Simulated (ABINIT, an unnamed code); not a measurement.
# Rb2LiAlF6 (Fm-3m): bands and cutoff in G0W0 with ABINIT

Aim: raise bands and screening cutoff together for Rb2LiAlF6 (Fm-3m) and follow gap and time.

Main program and level: ABINIT 10.8.3; PBEsol and many-body steps on it, plane waves.

## 1. The structure

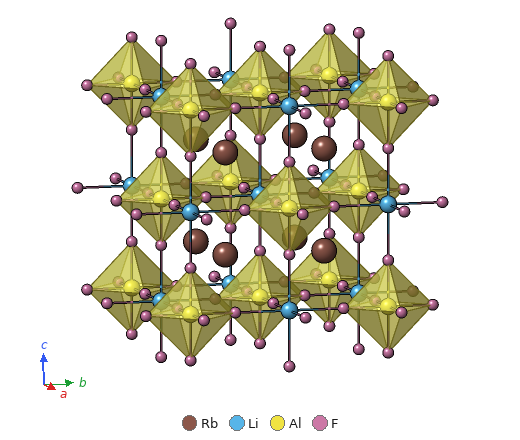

The cell as given, slightly off an axis (rubidium brown, lithium blue, aluminium yellow, fluorine pink). This picture shows the conventional cell, with its axes. Some periodic images of atoms are drawn too.

The cell and positions are those that the Materials Project relaxed with its own functionals (PBE, PBE+U or r2SCAN), kept fixed.

## 2. Empty states on the mesh, 2×2×2 mesh, 283 bands

This step: ABINIT 10.8.3; DFT, PBEsol, plane waves, norm-conserving pseudopotentials.

The sums over transitions need many empty states on a uniform mesh; this step solves for them.

Contents of run.abi:

```
acell 3*1.0 Angstrom
rprim 
  0.000000000000 4.113943000000 4.113943000000
  4.113943000000 0.000000000000 4.113943000000
  4.113943000000 4.113943000000 -0.000000000000
ntypat 4
znucl 37 3 13 9
natom 10
typat 1 1 2 3 4 4 4 4 4 4
xred 
  0.750000000000 0.750000000000 0.750000000000
  0.250000000000 0.250000000000 0.250000000000
  0.500000000000 0.500000000000 0.500000000000
  0.000000000000 0.000000000000 0.000000000000
  0.774175000000 0.225825000000 0.225825000000
  0.225825000000 0.225825000000 0.774175000000
  0.225825000000 0.774175000000 0.774175000000
  0.225825000000 0.774175000000 0.225825000000
  0.774175000000 0.225825000000 0.774175000000
  0.774175000000 0.774175000000 0.225825000000
pp_dirpath "pseudos"
pseudos "Rb.upf, Li.upf, Al.upf, F.upf"
ecut 36
ngkpt 2 2 2
nshiftk 1
shiftk 0 0 0
kptopt 1
chksymbreak 0
iscf -2
irdden 1
istwfk *1
nband 283
nbdbuf 24
tolwfr 1e-09
nstep 60
prtvol 0
indata_prefix "in"
outdata_prefix "out"
tmpdata_prefix "tmp"
```

Started as:

```bash
$ OMP_NUM_THREADS=1 mpirun -n 4 abinit run.abi > log
```

Numbers of over 12 decimals in the logs are rounded to 6 here.

Log:

```text
.Version 10.8.3 of ABINIT. v10.8.2 released Aug 2026.

 Symmetries : space group Fm -3 m (#225); Bravais cF (face-center cubic)
[... echo of the input left out ...]
== DATASET  1 ==================================================================
-   mpi_nproc: 4, omp_nthreads: 1 (-1 if OMP is not activated)
-    --> not optimal distribution: autoparal keyword recommended in input file <--

--- !DatasetInfo
iteration_state: {dtset: 1, }
dimensions: {natom: 10, nkpt: 3, mband: 283, nsppol: 1, nspinor: 1, nspden: 1, mpw: 9756, }
cutoff_energies: {ecut:  36.0, pawecutdg:  -1.0, }
[...]
2.82779    2.82779    2.82779    2.83981    2.90779    2.90779    2.90780    2.93367
   2.93367    2.93369    2.96251    2.96266    2.99327    2.99793    2.99910    3.00223
   3.03684    3.04035    3.04255
 prteigrs : prtvol=0 or 1, do not print more k-points.

== END DATASET(S) ==============================================================
================================================================================

 -outvars: echo values of variables after computation  --------
            nband         283
             nkpt           3
          spgroup         225
 [... the other variables as echoed above ...]

 Calculation completed.
```

Run time: 3.2 min. Hardware: 4 MPI ranks of Arm Neoverse V1, shared host; peak memory 0.49 GiB.

This step gave:

- gap: 7.106 eV
- k of the valence top: 0, 0, 0
- k of the conduction bottom: 0, 0, 0
- least direct gap: 7.106 eV
- k points computed: 3
- lowest point of the top converged band, above the valence top: 76.0221 eV

On this mesh the gap is 7.106 eV.

The density comes from a self-consistent run that is not shown.

## 3. Screening, 2×2×2 mesh, 61 bands, screening to 62.6 eV

The RPA dielectric matrix is built and inverted for each q.

This step: RPA screening on PBEsol, plane waves, norm-conserving pseudopotentials.

Edit run.abi of step 2 so:

```diff
@@ -28,10 +28,11 @@
 chksymbreak 0
-iscf -2
-irdden 1
 istwfk *1
-nband 283
-nbdbuf 24
-tolwfr 1e-09
-nstep 60
-prtvol 0
+occopt 1
+irdwfk 1
+optdriver 3
+nband 61
+ecuteps 2.3
+inclvkb 2
+awtr 1
+symchi 1
 indata_prefix "in"
```

Log:

```text
.Version 10.8.3 of ABINIT. v10.8.2 released Aug 2026.

 Symmetries : space group Fm -3 m (#225); Bravais cF (face-center cubic)
[... echo of the input left out ...]
== DATASET  1 ==================================================================
-   mpi_nproc: 4, omp_nthreads: 1 (-1 if OMP is not activated)

--- !DatasetInfo
iteration_state: {dtset: 1, }
dimensions: {natom: 10, nkpt: 3, mband: 61, nsppol: 1, nspinor: 1, nspden: 1, mpw: 9756, }
cutoff_energies: {ecut:  36.0, pawecutdg:  -1.0, }
electrons: {nelect:   6.60000000E+01, charge:   0.00000000E+00, occopt:   1.00000000E+00, tsmear:   1.00000000E-02, }

 SCREENING: Calculation of the susceptibility and dielectric matrices

 Based on a program developped by R.W. Godby, V. Olevano, G. Onida, and L. Reining.
 Incorporated in ABINIT by V. Olevano, G.-M. Rignanese, and M. Torrent.
.Using double precision arithmetic ; gwpc =  8

[... cell and pseudopotentials left out ...]
--------------------------------------------------------------------------------

 ==== K-mesh for the wavefunctions ====
 Number of points in the irreducible wedge :     3
[... list of points left out ...]
 Together with 48 symmetry operations and time-reversal symmetry
 yields     8 points in the full Brillouin Zone.

 ==== Q-mesh for the screening function ====
 Number of points in the irreducible wedge :     3
[... list of points left out ...]
 Together with 48 symmetry operations and time-reversal symmetry
 yields     8 points in the full Brillouin Zone.

 setmesh: FFT mesh size selected  =    40x   40x   40
          total number of points  =        64000

 vcoul_init : cutoff-mode = AUXILIARY_FUNCTION
 q-points for optical limit:   1
     1)      0.000010    0.000020    0.000030

- screening: taking advantage of time-reversal symmetry
- Maximum band index for partially occupied states nbvw = 33
- Remaining bands to be divided among processors   nbcw = 28
- Number of bands treated by each node ~7

 Number of electrons calculated from density =   66.0000; Expected =   66.0000
 average of density, n =  0.070233
 r_s =    1.5036
 omega_plasma =   25.5639 [eV]

 calculating chi0 at frequencies [eV] :
  1    0.000000E+00    0.000000E+00
  2    0.000000E+00    2.556389E+01

--------------------------------------------------------------------------------
  q-point number  1        q = ( 0.000000, 0.000000, 0.000000) [r.l.u.]
--------------------------------------------------------------------------------
[... chi0 elements left out ...]
 For q-point:  0.000010 0.000020 0.000030
  dielectric constant =   1.9683
  dielectric constant without local fields =   2.1003

  Average fulfillment of the sum rule on Im[epsilon] for q-point    1 :     19.39  [%]
[... wings left out ...]
  q-point number  2        q = ( 0.500000, 0.000000, 0.000000) [r.l.u.]
--------------------------------------------------------------------------------
[... chi0 elements left out ...]
  Average fulfillment of the sum rule on Im[epsilon] for q-point    2 :     25.89  [%]

 [... 1 further q-points ...]
```

Elapsed: 14 s, on 4 MPI ranks; peak memory 1.4 GiB; 56 s of CPU time.

This step gave:

* ε∞ with local fields, on this mesh, along the program's q direction: 1.968
* the same without local fields: 2.100
* plasma frequency: 25.56 eV
* plane waves in the screening matrix: 169

Local fields lower ε∞ by 6 %. On a Γ-centred mesh this coarse the value itself is usually too large, while a short band sum pulls it down.

## 4. 61 bands, 62.6 eV

The self-energy is evaluated for the states that the input lists, and the levels follow from it, in one-shot runs by the linearised quasiparticle equation.

This step: G0W0 on PBEsol, plane waves, norm-conserving pseudopotentials.

Edit run.abi of step 3 so:

```diff
@@ -31,8 +31,15 @@
 irdwfk 1
-optdriver 3
+optdriver 4
 nband 61
+gwcalctyp 0
+ecutsigx 36
+symsigma 1
+nkptgw 1
+kptgw 
+  0.0000000000 0.0000000000 0.0000000000
+bdgw 
+  31 37
 ecuteps 2.3
-inclvkb 2
-awtr 1
-symchi 1
+irdscr 1
+ppmodel 1
 indata_prefix "in"
```

Log:

```text
.Version 10.8.3 of ABINIT. v10.8.2 released Aug 2026.

 Symmetries : space group Fm -3 m (#225); Bravais cF (face-center cubic)
[... echo of the input left out ...]
== DATASET  1 ==================================================================
-   mpi_nproc: 4, omp_nthreads: 1 (-1 if OMP is not activated)

--- !DatasetInfo
iteration_state: {dtset: 1, }
dimensions: {natom: 10, nkpt: 3, mband: 61, nsppol: 1, nspinor: 1, nspden: 1, mpw: 9756, }
cutoff_energies: {ecut:  36.0, pawecutdg:  -1.0, }
electrons: {nelect:   6.60000000E+01, charge:   0.00000000E+00, occopt:   1.00000000E+00, tsmear:   1.00000000E-02, }

 SIGMA: Calculation of the GW corrections

 Based on a program developped by R.W. Godby, V. Olevano, G. Onida, and L. Reining.
 Incorporated in ABINIT by V. Olevano, G.-M. Rignanese, and M. Torrent.
.Using double precision arithmetic ; gwpc =  8

[... cell and pseudopotentials left out ...]
--------------------------------------------------------------------------------

 ==== K-mesh for the wavefunctions ====
 Number of points in the irreducible wedge :     3
[... list of points left out ...]
 Together with 48 symmetry operations and time-reversal symmetry
 yields     8 points in the full Brillouin Zone.

 ==== Q-mesh for screening function ====
 Number of points in the irreducible wedge :     3
[... list of points left out ...]
 Together with 48 symmetry operations and time-reversal symmetry
 yields     8 points in the full Brillouin Zone.

 vcoul_init : cutoff-mode = AUXILIARY_FUNCTION
 q-points for optical limit:   1
     1)      0.000010    0.000020    0.000030
 setmesh: FFT mesh size selected  =    60x   60x   60
          total number of points  =       216000

 Number of electrons calculated from density =   66.0000; Expected =   66.0000
 average of density, n =  0.070233
 r_s =    1.5036
 omega_plasma =   25.5639 [eV]

 === KS Band Gaps ===
  >>>> For spin  1
   Minimum direct gap =   7.1057 [eV], located at k-point      :   0.0000  0.0000  0.0000
   Fundamental gap    =   7.1057 [eV], Top of valence bands at :   0.0000  0.0000  0.0000
                                       Bottom of conduction at :   0.0000  0.0000  0.0000
 SIGMA fundamental parameters:
 PLASMON POLE MODEL  1
 number of plane-waves for SigmaX                 9721
 number of plane-waves for SigmaC and W            169
 number of plane-waves for wavefunctions          9721
 number of bands                                    61
 number of independent spin polarizations            1
 number of spinorial components                      1
 number of k-points in IBZ                           3
 number of q-points in IBZ                           3
 number of symmetry operations                      48
 number of k-points in BZ                            8
 number of q-points in BZ                            8
 number of frequencies for dSigma/dE                 9
 frequency step for dSigma/dE [eV]                0.25
 number of omega for Sigma on real axis              0
 max omega for Sigma on real axis  [eV]           0.00
 zcut for avoiding poles [eV]                     0.10

 EPSILON^-1 parameters (SCR file):
 dimension of the eps^-1 matrix on file            169
 dimension of the eps^-1 matrix used               169
 number of plane-waves for wavefunctions          9721
 number of bands                                    61
 number of q-points in IBZ                           3
 number of frequencies                               2
 number of real frequencies                          1
 number of imag frequencies                          1

 matrix elements of self-energy operator (all in [eV])

 Perturbative Calculation

--- !SelfEnergy_ee
iteration_state: {dtset: 1, }
kpoint     : [   0.000,    0.000,    0.000, ]
spin       : 1
KS_gap     :    7.106
QP_gap     :   11.852
Delta_QP_KS:    4.746
data: !SigmaeeData |
     Band     E0 <VxcDFT>   SigX SigC(E0)      Z dSigC/dE  Sig(E)    E-E0       E
       31  -0.981 -22.664 -30.111   4.632   0.821  -0.218 -24.975  -2.310  -3.291
       32  -0.981 -22.664 -30.111   4.632   0.821  -0.218 -24.975  -2.310  -3.291
       33  -0.981 -22.664 -30.111   4.632   0.821  -0.218 -24.975  -2.310  -3.291
       34   6.125 -10.242  -5.547  -2.005   0.905  -0.104  -7.807   2.436   8.560
       35   8.752  -9.683  -4.677  -1.785   0.910  -0.099  -6.753   2.930  11.682
       36   8.752  -9.683  -4.677  -1.785   0.910  -0.099  -6.753   2.930  11.682
       37   8.752  -9.683  -4.677  -1.785   0.910  -0.099  -6.753   2.930  11.682

== END DATASET(S) ==============================================================
================================================================================

 -outvars: echo values of variables after computation  --------
           etotal      0.0000000000E+00
            nband          61
             nkpt           3
          spgroup         225
 [... the other variables as echoed above ...]

 Calculation completed.
```

It took 5.8 s on 4 MPI ranks; peak memory 0.32 GiB.

This step gave:

| Property | Result |
| --- | --- |
| G0W0 gap on the points computed | 11.85 eV |
| starting gap on the mesh | 7.106 eV |
| k of the valence top | 0, 0, 0 |
| k of the conduction bottom | 0, 0, 0 |
| Z at the valence top | 0.821 |
| Z at the conduction bottom | 0.905 |
| least direct G0W0 gap on the computed points | 11.85 eV |

The gap on the mesh goes from 7.11 eV to 11.85 eV, a correction of +4.75 eV.

## 5. Screening, 2×2×2 mesh, 125 bands, screening to 114.3 eV

This step: RPA screening on PBEsol, plane waves, norm-conserving pseudopotentials.

Edit run.abi of step 4 so:

```diff
@@ -31,15 +31,8 @@
 irdwfk 1
-optdriver 4
-nband 61
-gwcalctyp 0
-ecutsigx 36
-symsigma 1
-nkptgw 1
-kptgw 
-  0.0000000000 0.0000000000 0.0000000000
-bdgw 
-  31 37
-ecuteps 2.3
-irdscr 1
-ppmodel 1
+optdriver 3
+nband 125
+ecuteps 4.2
+inclvkb 2
+awtr 1
+symchi 1
 indata_prefix "in"
```

Log:

```text
.Version 10.8.3 of ABINIT. v10.8.2 released Aug 2026.

 Symmetries : space group Fm -3 m (#225); Bravais cF (face-center cubic)
[... echo of the input left out ...]
== DATASET  1 ==================================================================
-   mpi_nproc: 4, omp_nthreads: 1 (-1 if OMP is not activated)

--- !DatasetInfo
iteration_state: {dtset: 1, }
dimensions: {natom: 10, nkpt: 3, mband: 125, nsppol: 1, nspinor: 1, nspden: 1, mpw: 9756, }
cutoff_energies: {ecut:  36.0, pawecutdg:  -1.0, }
electrons: {nelect:   6.60000000E+01, charge:   0.00000000E+00, occopt:   1.00000000E+00, tsmear:   1.00000000E-02, }

 SCREENING: Calculation of the susceptibility and dielectric matrices

 Based on a program developped by R.W. Godby, V. Olevano, G. Onida, and L. Reining.
 Incorporated in ABINIT by V. Olevano, G.-M. Rignanese, and M. Torrent.
.Using double precision arithmetic ; gwpc =  8

[... cell and pseudopotentials left out ...]
--------------------------------------------------------------------------------

 ==== K-mesh for the wavefunctions ====
 Number of points in the irreducible wedge :     3
[... list of points left out ...]
 Together with 48 symmetry operations and time-reversal symmetry
 yields     8 points in the full Brillouin Zone.

 ==== Q-mesh for the screening function ====
 Number of points in the irreducible wedge :     3
[... list of points left out ...]
 Together with 48 symmetry operations and time-reversal symmetry
 yields     8 points in the full Brillouin Zone.

 setmesh: FFT mesh size selected  =    40x   40x   40
          total number of points  =        64000

 vcoul_init : cutoff-mode = AUXILIARY_FUNCTION
 q-points for optical limit:   1
     1)      0.000010    0.000020    0.000030

- screening: taking advantage of time-reversal symmetry
- Maximum band index for partially occupied states nbvw = 33
- Remaining bands to be divided among processors   nbcw = 92
- Number of bands treated by each node ~23

 Number of electrons calculated from density =   66.0000; Expected =   66.0000
 average of density, n =  0.070233
 r_s =    1.5036
 omega_plasma =   25.5639 [eV]

 calculating chi0 at frequencies [eV] :
  1    0.000000E+00    0.000000E+00
  2    0.000000E+00    2.556389E+01

--------------------------------------------------------------------------------
  q-point number  1        q = ( 0.000000, 0.000000, 0.000000) [r.l.u.]
--------------------------------------------------------------------------------
[... chi0 elements left out ...]
 For q-point:  0.000010 0.000020 0.000030
  dielectric constant =   2.0799
  dielectric constant without local fields =   2.2595

  Average fulfillment of the sum rule on Im[epsilon] for q-point    1 :     42.13  [%]
[... wings left out ...]
  q-point number  2        q = ( 0.500000, 0.000000, 0.000000) [r.l.u.]
--------------------------------------------------------------------------------
[... chi0 elements left out ...]
  Average fulfillment of the sum rule on Im[epsilon] for q-point    2 :     48.11  [%]

 [... 1 further q-points ...]
```

Run time: 38 s. Hardware: 4 MPI ranks; peak memory 1.6 GiB; 2.5 min of CPU time.

Numbers from this step:

```yaml
eps_infinity_with_local_fields_on_this_mesh_along_the_program_s_q_direction: 2.080
the_same_without_local_fields: 2.260
plasma_frequency: 25.56 eV
plane_waves_in_the_screening_matrix: 387
```

(Part 1 of 2 ends here.)

[Paths, hosts, dates, memory and timing lines, banners, echoed tables and standing remarks are left out of the program output.]

[Logs are printed without paths, hosts, clocks, repeated set-up lines and the standing remarks that a program may print on its own settings, such as how far it seeks lower states.]

[Runs of the session that timed out or met a known fault of the program may be left out.]

[Hosts, paths, dates, database ids (printed as entryN), source tags and the programs' standing remarks are cut or masked in the printed files.]

[G0W0 gaps are taken among the corrected bands and points alone; a level outside them can change the order at an edge.]

[Where the unnamed code stands beside ABINIT at settings called matched, ABINIT's density can come from a denser mesh and the files from another edition; pairs whose starting gaps differed by over 0.03 eV were left out, so agreement reads better than it is.]
